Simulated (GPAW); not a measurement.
# What local fields do to BN

Qingsongite (BN) in the cubic space group F4̄3m, with a = 3.615 Å. The run used PBE in GPAW, in the random-phase approximation with local fields, on a mesh of 16 × 16 × 16 k-points, with Lorentzian lines of 0.30 eV full width, widened afterwards by a Gaussian of 0.45 eV to dampen the ripples of the k-mesh.

The dashed curve comes from the same bands and matrix elements, but takes the inner field as uniform.

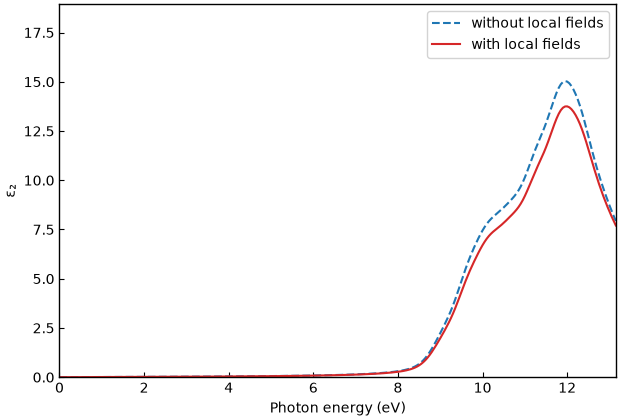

Local fields take the electrons' dielectric constant ε∞ from 4.70 to 4.53, a change of −3.8 %. Over the range shown they shrink the area under ε₂ by 8 %. The tallest peak of ε₂ stays near 12.0 eV while its height goes from 15.0 to 13.8.

Small bumps, above all near the onset, can be left over from the k-mesh. Excitons are missing, so measured absorption is stronger near its onset. The smallest gap of all, 4.40 eV on the mesh, is indirect; the weak absorption that sets in there needs phonons and is missing here. PBE as a rule gives too small gaps, so direct absorption probably starts at a higher energy in the real crystal.

Unless a measurement is named, the values are calculated.

Measured cost of this study's runs, whether or not they are used above (GPAW, PBE, BN, 2 atoms, cutoff 500 eV), all on 1 thread of Arm Neoverse V1, shared host:

| run | k-mesh | local-field cutoff | wall time |
| --- | --- | --- | --- |
| SCF | 11×11×11 | – | 5.1 s |
| states at fixed density | 16×16×16 | – | 14 s |
| dielectric function | 16×16×16 | 50 eV | 3.5 s |

Each time is that of one step. Some steps read the files of earlier runs, which need not all be listed here.
